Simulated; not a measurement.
# Optical response of a layer of MoS2 (model structure), part 2 of 2

A sheet has no bulk dielectric constant, so the results for MoS2 (model structure) are given per area. The structure is a model built here, which may or may not match a known phase.

DFT, PBE, plane-wave PAW, default files, scalar-relativistic, independent-particle optical response without local fields.

So far: The starting structure; Relaxation.

## (3) Ground state and bands

The self-consistent density comes first; it also tells whether there is a gap, which decides the occupations and the need for a Drude term.

This step: DFT, PBE, plane-wave PAW, default files, scalar-relativistic, ground state.

The cell differs from the one that the last finished run ended in (c 29.929 → 18.130 Å).

input.yaml reads:

```yaml
crystal:
  lattice:
    - [3.1846816008, 2.9e-09, 0.0]
    - [-1.5923408029, 2.7580151678, 0.0]
    - [0.0, 0.0, 18.13]
  atoms:
    - { symbol: Mo, position: [0.0, 0.0, 0.5] }
    - { symbol: S, position: [0.3333333333, 0.6666666667, 0.4138133709] }
    - { symbol: S, position: [0.3333333333, 0.6666666667, 0.5861866291] }
kpoints:
  mp_grid: { grid: [10, 10, 1] }
  band_path:
    path:
      - [0.0, 0.0, 0.0]
      - [0.5, 0.0, 0.0]
      - [0.33333333, 0.33333333, 0.0]
      - [0.0, 0.0, 0.0]
    npoints: 20
scf:
  occupations: { method: fermi_dirac, width: 0.05 }
  n_extra_bands: 7
hamiltonian:
  xc: pbe
  pseudopotentials: { kind: paw }
output:
  forces: true
  stress: true
  populations: true
  write_bands: true
  write_density: true
  write_potential: true
  elf: true
  volumetric_format: npy
```

Run with:

```console
$ dft run input.yaml --threads 4 --pin off --max-ram 8192MiB --backend cpu --events-out ev --progress --plain --runs-dir out
```

Numbers of over 12 decimals in the logs are rounded to 6 here.

Output:

```text
[...]
Crystal: 3 atoms, lattice volume = 159.243 Å³
Basis set: ecut = 420 eV, 3121 PW (Γ), exchange–correlation on 48×48×250 points (8 copies of the dense FFT grid, shifted against one another)
Bands: 20, of which v1, the nominal top of the filled ones, is band 13 counted from 1 (12 counted from 0)
Symmetry: 12 space group operations
[...]
k-points: 14 of 100 (time reversal used)
[...]
SCF iter   1: F=—  HF=-6762.806448 eV  |F-HF|=—  |Δ(HF+E_count)|=         —  Δρ=3.17e-3  dr2=4.75e-3  ethr=1.77e-3  ⟨swp⟩=9.8  Hψ=1933  notcnv=0
[...]
SCF iter   9: F=-6762.816059 eV  HF=-6762.816059 eV  |F-HF|=5.09e-11  |Δ(HF+E_count)|=   1.03e-8  Δρ=1.81e-7  dr2=5.40e-11  ethr=8.16e-11  ⟨swp⟩=10.4  Hψ=1956  notcnv=0
SCF 1 converged in 9 iterations: F = -6762.816059 eV  dr2 = 5.40e-11
[...]
NSCF: frozen V_eff on 61 k-points
SCF converged after 9 iterations
an eigenvalue changed by more than its tolerance at an iteration that met the thresholds in force, so the SCF went on 1 time: the last check found none over its tolerance
Free energy (F): -6762.816059 eV
[...]
Internal energy: -6762.816059 eV  (E = F + TS)
E sigma→0 (E₀):  -6762.816059 eV
Fermi energy:    0.378168 eV
[...]
--- Forces (eV/Å), atoms counted from 1 ---
  atom   1  Mo    -0.00000000     0.00000000     0.00000000
  atom   2  S      0.00000000     0.00000000    -0.00203355
  atom   3  S      0.00000000     0.00000000     0.00203355
  max |Σ_I F_I| component: 4.63e-17 eV/Å
--- Stress (GPa, compression-positive) ---
        0.001984       0.000000       0.000000
        0.000000       0.001984       0.000000
        0.000000       0.000000       0.006362
  P = ⅓ Tr σ = 0.0034 GPa (0.034 kbar)
--- Band table (eV; the first three rows and the last of 14) ---
  k-point 0: bands = [... 9 lower, -2.2621, -2.0021, -2.0021, -0.4966, 2.2567, 2.2567, 2.5047, 2.5047, ... 3 higher]
  k-point 1: bands = [... 9 lower, -2.8813, -2.2293, -1.6140, -0.5766, 2.0888, 2.1352, 2.3434, 2.5062, ... 3 higher]
  k-point 2: bands = [... 9 lower, -2.7213, -2.5439, -1.6431, -0.9445, 1.7041, 2.0058, 2.1591, 3.0234, ... 3 higher]
  k-point 13: bands = [... 9 lower, -3.9545, -3.4554, -2.5217, -0.6330, 1.2965, 2.5955, 2.8873, 4.2803, ... 3 higher]
--- Löwdin populations: 3 sites ---
  site symbol       q [e]
     0     Mo     13.6630
     1      S      6.0672
     2      S      6.0672
  spilling = 0.007792 (of n_electrons = 26.000000)
```

The job ended after 3.6 s (4 threads of Arm Neoverse V1, shared host; peak memory 0.44 GiB; 14 s of CPU time).

This step gave:

```
free energy                  : -6762.8161 eV
Fermi energy                 : 0.3782 eV
gap by band count            : 1.793 eV
electrons                    : 26
symmetry operations          : 12
gap on the path              : 1.655 eV
least direct gap on the path : 1.675 eV
```

There is a gap, 1.65 eV on the path, so no carriers' term is needed.

The electronic bands at the labelled points (eV, zero at the Fermi level; v1 is the highest filled band, c1 the lowest empty one):

| point | v4 | v3 | v2 | v1 | c1 | c2 | c3 | c4 |
| --- | --- | --- | --- | --- | --- | --- | --- | --- |
| Γ | -2.64 | -2.38 | -2.38 | -0.88 | 1.88 | 1.88 | 2.13 | 2.13 |
| M | -4.03 | -2.74 | -1.85 | -1.50 | 1.36 | 1.87 | 2.98 | 3.42 |
| K | -4.42 | -3.74 | -3.02 | -0.90 | 0.78 | 2.19 | 2.65 | 3.97 |
| Γ | -2.64 | -2.38 | -2.38 | -0.88 | 1.88 | 1.88 | 2.13 | 2.13 |

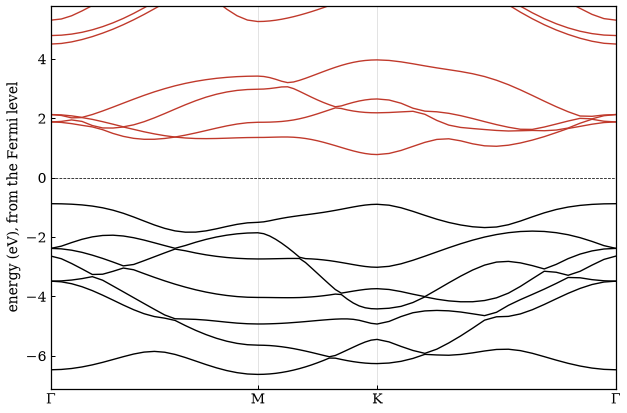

Electronic bands along the path; lines of filled and empty bands in two colours.

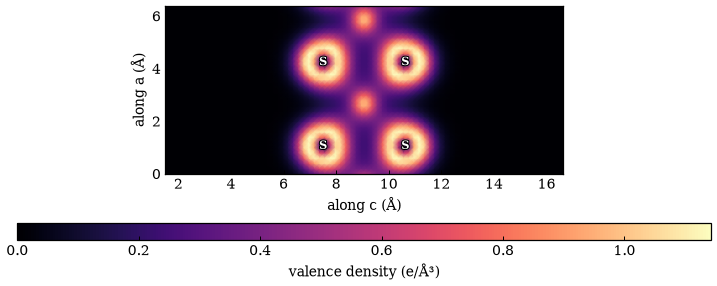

Valence density in the ca plane at fractional y = 0.667, with atoms of S within 0.2 Å of it. It is the smooth field of the valence electrons, not physical close to the nuclei. The far vacuum is left out of the map.

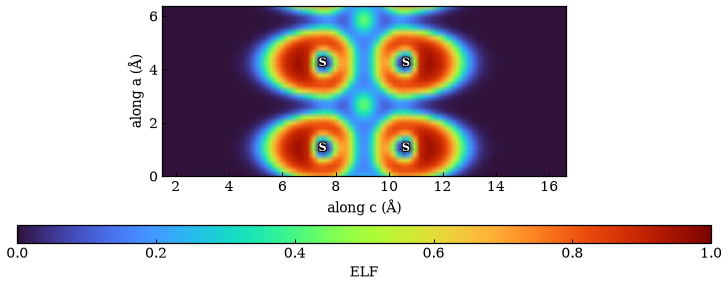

ELF in the ca plane at fractional y = 0.667, with atoms of S within 0.2 Å of it. It is the smooth field of the valence electrons, not physical close to the nuclei. The far vacuum is left out of the map.

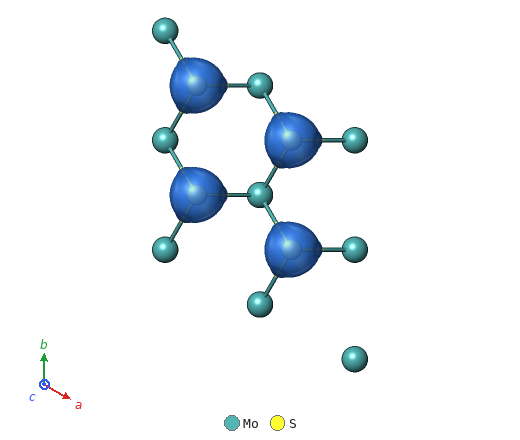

Surface of ELF = 0.85. 2×2×1 cells are drawn. Bonds to atoms that aren't drawn are left out.

## (4) Spectrum

With the density converged, the vertical transitions are summed over the zone.

This step: DFT, PBE, plane-wave PAW, default files, scalar-relativistic, independent-particle optical response without local fields.

input.yaml, the sections that differ from step 3:

```yaml
kpoints:
  mp_grid: { grid: [10, 10, 1] }
scf:
  occupations: { method: fixed }
output:
  optics:
    e_range: [0, 20]
    de: 0.05
    sigma: 0.1
    nscf_kmesh: { grid: [18, 18, 1] }
    bands: { spectra_wanted_up_to: 20 }
# crystal, hamiltonian: as in step 3
```

Output:

```text
[...]
Crystal: 3 atoms, lattice volume = 159.243 Å³
Basis set: ecut = 420 eV, 3121 PW (Γ)
Bands: 17, of which v1, the nominal top of the filled ones, is band 13 counted from 1 (12 counted from 0)
Symmetry: 12 space group operations
[...]
k-points: 14 of 100 (time reversal used)
[...]
SCF iter   1: F=—  HF=-6762.807994 eV  |F-HF|=—  |Δ(HF+E_count)|=         —  Δρ=3.15e-3  dr2=4.89e-3  ethr=1.77e-3  ⟨swp⟩=5.9  Hψ=1246  notcnv=0  defer=24
[...]
SCF iter   9: F=-6762.816222 eV  HF=-6762.816222 eV  |F-HF|=2.18e-11  |Δ(HF+E_count)|=   1.27e-9  Δρ=6.65e-8  dr2=3.83e-12  ethr=1.00e-12  ⟨swp⟩=6.1  Hψ=1358  notcnv=0
SCF 1 converged in 9 iterations: F = -6762.816222 eV  dr2 = 3.83e-12
[...]
output.optics: what the bands over the 67 summed would add to eps1, eps2 and the energy-loss function is held between a lower and an upper bound (7 Lanczos steps). eps1, eps2 and their loss function (loss_summed_bands) are given on every row as the summed bands alone make them. Along an axis, on a row where the two bounds hold the loss function to about 1 % of the greater of itself and 0.5 % of |1/eps|, its cell (loss_completed) is given, with the completed eps1 and eps2 that it is formed of (a cell that is left empty reads nan in the table and null in the record). The two bounds hold it so along every axis on all 401 rows up to 20.000 eV. [rest of the remark cut]
SCF converged after 9 iterations
Free energy (F): -6762.816222 eV
[...]
Internal energy: -6762.816222 eV  (E = F + TS)
E sigma→0 (E₀):  -6762.816222 eV
Fermi energy:    -0.496572 eV
[...]
--- Band table (eV; the first three rows and the last of 14) ---
  k-point 0: bands = [... 9 lower, -2.2620, -2.0021, -2.0021, -0.4966, 2.2567, 2.2567, 2.5047, 2.5047]
  k-point 1: bands = [... 9 lower, -2.8812, -2.2293, -1.6140, -0.5766, 2.0888, 2.1353, 2.3434, 2.5062]
  k-point 2: bands = [... 9 lower, -2.7213, -2.5439, -1.6431, -0.9444, 1.7041, 2.0058, 2.1591, 3.0234]
  k-point 13: bands = [... 9 lower, -3.9545, -3.4553, -2.5216, -0.6329, 1.2966, 2.5956, 2.8873, 4.2804]
```

Elapsed: 31 s, on 4 threads; peak memory 1 GiB; 2 min of CPU time.

Read-outs, printed or worked out from the files:

| Item | Value |
| --- | --- |
| static polarisability along x | 7.335 Å |
| onset (0.5 % absorbance, or the direct gap if higher) | 1.675 eV |
| strongest absorbance peak | 2.850 eV |
| peak absorbance | 29.42 % |
| least direct gap on the mesh | 1.675 eV |
| bands summed | 67 |
| spectra valid up to | 27.02 eV |
| program's estimate of the k-sum error in Im epsilon | 0.07 % |
| electrons in the f-sum | 20.55 |

The absorbance of the free sheet, E ∥ x or y has structure finer than the step of the table below, so its rows give means over 1 eV, whole bins alone (the curve runs from 0 to 20 eV). Peaks (eV: height): 2.9: 29.4, 4.3: 18.8, 6.2: 16.3, 7.7: 9.86, 10.8: 18.6, 12.2: 14.5.

The absorbance of the free sheet, E ∥ x or y by photon energy; means over each step:

| photon energy (eV) | absorbance of the free sheet, E ∥ x or y (%) |
| --- | --- |
| 1 | 8.7e-4 |
| 2 | 4.25 |
| 3 | 18.2 |
| 4 | 16.1 |
| 5 | 14.6 |
| 6 | 14.0 |
| 7 | 8.87 |
| 8 | 5.70 |
| 9 | 7.54 |
| 10 | 12.4 |
| 11 | 15.7 |
| 12 | 12.2 |
| 13 | 10.2 |
| 14 | 8.88 |
| 15 | 7.38 |
| 16 | 5.63 |
| 17 | 3.84 |
| 18 | 3.21 |
| 19 | 2.00 |

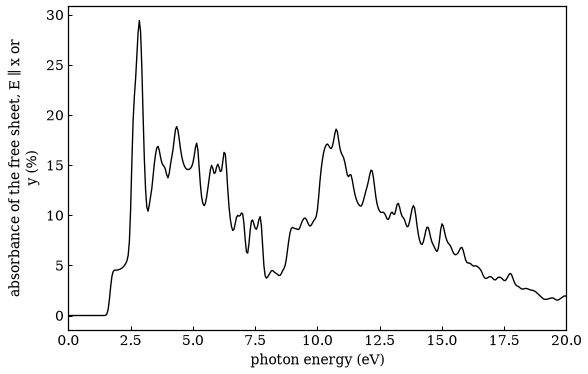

Absorbance of the free sheet, E ∥ x or y, plotted against photon energy.

The Im polarisability per area, E ∥ x or y has structure finer than the step of the table below, so its rows give means over 2 eV, whole bins alone (the curve runs from 0 to 20 eV). Peaks (eV: height): 2.9: 24.1, 3.5: 8.97.

The Im polarisability per area, E ∥ x or y by photon energy; means over each step:

| photon energy (eV) | Im polarisability per area, E ∥ x or y (Å) |
| --- | --- |
| 2 | 6.23 |
| 4 | 7.17 |
| 6 | 4.03 |
| 8 | 1.39 |
| 10 | 2.31 |
| 12 | 1.85 |
| 14 | 1.11 |
| 16 | 0.601 |
| 18 | 0.282 |

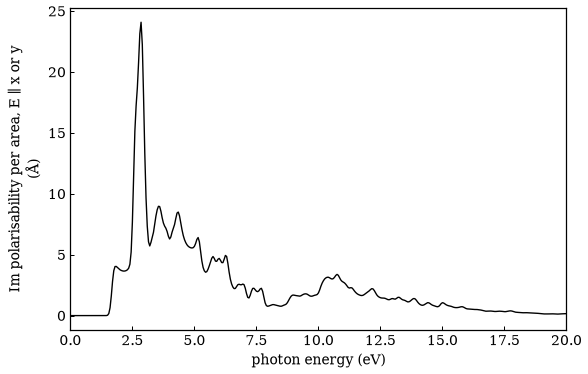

Im polarisability per area, E ∥ x or y against photon energy.

Re polarisability per area, E ∥ x or y against photon energy:

| photon energy (eV) | Re polarisability per area, E ∥ x or y (Å) |
| --- | --- |
| 0 | 7.33 |
| 2 | 10.5 |
| 4 | 0.715 |
| 6 | -1.53 |
| 8 | -1.21 |
| 10 | 0.861 |
| 12 | -0.931 |
| 14 | -1.55 |
| 16 | -1.20 |
| 18 | -0.911 |
| 20 | -0.631 |

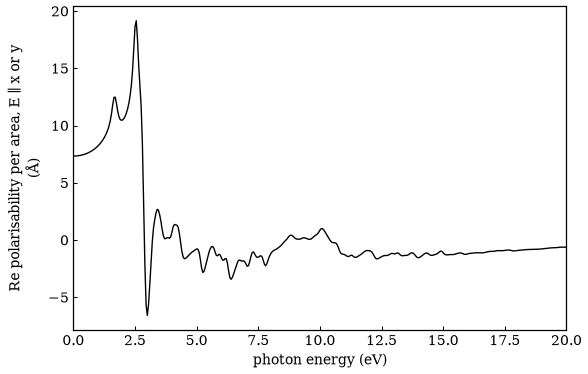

Re polarisability per area, E ∥ x or y against photon energy.

## (5) Static response with local fields

Perturbation theory gives the static response with local fields and the functional's kernel, and it needs no empty bands.

This step: DFT, PBE, plane-wave PAW, default files, scalar-relativistic, static field response by perturbation theory with local fields.

input.yaml, the sections that differ from step 4:

```yaml
crystal:
  lattice:
    - [3.1846816008, 2.9e-09, 0.0]
    - [-1.5923408029, 2.7580151678, 0.0]
    - [0.0, 0.0, 18.13]
  atoms:
    - { symbol: Mo, position: [0.0, 0.0, 0.5] }
    - { symbol: S, position: [0.3333333333, 0.6666666667, 0.4138133709] }
    - { symbol: S, position: [0.3333333333, 0.6666666667, 0.5861866291] }
  periodic: [true, true, false]
dielectric: {}
# kpoints, scf, hamiltonian: as in step 4
# output: removed
```

Output:

```text
[...]
Warning: crystal.symmetry: narrowed to the stabiliser of the run's FFT grids — unitary ops 12 → 6. A dielectric: run reduces its k-points by its symmetry operations and, unless it solves one direction alone, fills in the field directions that it does not solve by them, which is exact only for operations that map its FFT grids onto themselves: under any other, a row that it fills in would bear another direction's share of the grids' error, or an atom's Born charges a like atom's. Excluded: 6 operations. The run can therefore solve more perturbations, solve them on more k-points, or both, and cost more. [rest of the remark cut]
[...]
Crystal: 3 atoms, lattice volume = 263.943 Å³
Basis set: ecut = 420 eV, 5237 PW (Γ), exchange–correlation on 48×48×432 points (8 copies of the dense FFT grid, shifted against one another)
Bands: 17, of which v1, the nominal top of the filled ones, is band 13 counted from 1 (12 counted from 0)
Symmetry: 12 space group operations
k-points: 31 of 100 (irreducible under 2 space group operations, time reversal used)
[...]
SCF iter   1: F=—  HF=-6762.806318 eV  |F-HF|=—  |Δ(HF+E_count)|=         —  Δρ=2.42e-3  dr2=4.72e-3  ethr=1.77e-3  ⟨swp⟩=7.8  Hψ=3618  notcnv=0  defer=58
[...]
SCF iter  10: F=-6762.816056 eV  HF=-6762.816056 eV  |F-HF|=1.78e-10  |Δ(HF+E_count)|=  6.31e-10  Δρ=4.39e-8  dr2=2.14e-12  ethr=1.00e-12  ⟨swp⟩=10.8  Hψ=3039  notcnv=0
SCF 1 converged in 10 iterations: F = -6762.816056 eV  dr2 = 2.14e-12
[...]
DFPT response loops at Γ: preconditioner auto → none (the input reference at scf.mixing.eps_inf says where Resta's filter doesn't serve); β = 0.50; Broyden in place of MSR1
── the response to a field inside a basis, on 12×12×1 k-points: an SCF that follows is theirs, and a resumed run solves both again ──
Bands: 14, of which v1, the nominal top of the filled ones, is band 13 counted from 1 (12 counted from 0)
k-points: 42
[...]
Eigensolver: Dense (42 Hₖ)
SCF iter   1: F=—  HF=-6762.809626 eV  |F-HF|=—  |Δ(HF+E_count)|=         —  Δρ=9.51e-5  dr2=4.41e-6  ethr=1.00e-1
[...]
SCF iter   4: F=-6762.809630 eV  HF=-6762.809630 eV  |F-HF|=1.79e-10  |Δ(HF+E_count)|=   1.44e-6  Δρ=3.35e-6  dr2=1.41e-8  ethr=4.62e-9
SCF 1 converged in 4 iterations: F = -6762.809630 eV  dr2 = 1.41e-8
[...]
SCF converged after 10 iterations
Free energy (F): -6762.816056 eV
[...]
Internal energy: -6762.816056 eV  (E = F + TS)
E sigma→0 (E₀):  -6762.816056 eV
Fermi energy:    -5.940199 eV
[...]
--- Band table (eV; the first three rows and the last of 31) ---
  k-point 0: bands = [... 9 lower, -7.7057, -7.4457, -7.4457, -5.9402, -3.1869, -3.1869, -2.9389, -2.9389]
  k-point 1: bands = [... 9 lower, -8.3249, -7.6729, -7.0576, -6.0202, -3.3548, -3.3084, -3.1002, -2.9374]
  k-point 2: bands = [... 9 lower, -8.1649, -7.9875, -7.0867, -6.3880, -3.7395, -3.4378, -3.2845, -2.4202]
  k-point 30: bands = [... 9 lower, -9.1468, -8.5998, -7.5949, -6.4521, -3.7603, -3.1459, -2.7533, -1.4282]
--- Dielectric response (ions clamped): 3 representative field directions + reference, inside a basis on a mesh of 144 k-points (Σ response iterations 15) ---
  ε∞ (high-frequency dielectric tensor):
        3.899357    -0.000000     0.000000
       -0.000000     3.899357     0.000000
        0.000000     0.000000     1.169405
  α∞ (the layer's polarisability for a field applied outside it; Å, Gaussian; ε∞ is over the cell's 30.050 Å):
        6.933300    -0.000000     0.000000
       -0.000000     6.933300     0.000000
        0.000000     0.000000     0.405102
  Born effective charges Z* (e; rows j = field, columns β = displacement):
    site 0:
        -0.99757   -0.00000    0.00000
         0.00000   -0.99757    0.00000
        -0.00000    0.00000   -0.07043
    site 1:
         0.49878    0.00000    0.00000
        -0.00000    0.49878    0.00000
         0.00000    0.00000    0.03522
    site 2:
         0.49878    0.00000   -0.00000
        -0.00000    0.49878   -0.00000
        -0.00000   -0.00000    0.03522
  Z* charge neutrality: 9.875e-4 e pre-enforcement
  solved inside a basis spanned on kpoints, on 12×12×1 k-points transformed towards the longest dipole: ε∞ is read to err by 1.2e-2, Z* by 1.5e-2 e (field_mesh: kpoints solves on kpoints); Z* is corrected for what the basis lacks
```

Run time: 34 s. Hardware: 4 threads; peak memory 1 GiB.

This step gave:

| Quantity | Value |
| --- | --- |
| static polarisability along x | 6.933 Å |

Polarisability per area with local fields (Å):

```
6.93 0.00 0.00
0.00 6.93 0.00
0.00 0.00 0.41
```

Diagonal elements. Born, by row:

| atom | Z*xx (e) | Z*yy (e) | Z*zz (e) |
| --- | --- | --- | --- |
| Mo1 | -0.998 | -0.998 | -0.07 |
| S2 | 0.499 | 0.499 | 0.035 |
| S3 | 0.499 | 0.499 | 0.035 |

The principal values of the polarisability per area with local fields are 0.41, 6.93 and 6.93 Å.

## (6) Outcome

| Item | Value |
| --- | --- |
| gap on the path | 1.65 eV |
| least direct gap on the path | 1.68 eV |
| static polarisability along x | 7.33 Å |
| onset (0.5 % absorbance, or the direct gap if higher) | 1.68 eV |
| strongest absorbance peak | 2.85 eV |
| peak absorbance | 29.4 % |
| static polarisability along x (static response with local fields) | 6.93 Å |

In words: At this level (PBE, independent particles) the MoS2 sheet has a static in-plane polarisability of 7.33 Å (6.93 Å with local fields) and absorbs 5.0 % of green light at normal incidence. The gap on the path, 1.65 eV, is indirect by a hair: the least direct gap lies 20 meV higher. Lines 0.1 eV wide carry a tail of absorption under the direct gap, past the threshold already at 1.58 eV. In the base run the highest peak of the absorbance is 29.4 % of normally incident light, at 2.85 eV (E ∥ x, up to 20 eV). With local fields and the functional's kernel the static response is 6.93 against 7.33 for independent particles (-5 %). In the base spectrum excitons and phonon-assisted transitions are missing, and so are local fields; PBE gaps are as a rule too small, which pulls the onset down and the polarisability up. In the base run ε includes the program's bounded estimate of what the bands above those summed add. In the base run the cell is 18.1 Å high, and the in-plane polarisability is (ε − 1) times that height over 4π; a run in another cell uses its own height.

[Logs are printed without paths, hosts, clocks, repeated set-up lines and the standing remarks that a program may print on its own settings, such as how far it seeks lower states.]

[Hosts, paths, dates, database ids (printed as entryN), source tags and the programs' standing remarks are cut or masked in the printed files.]
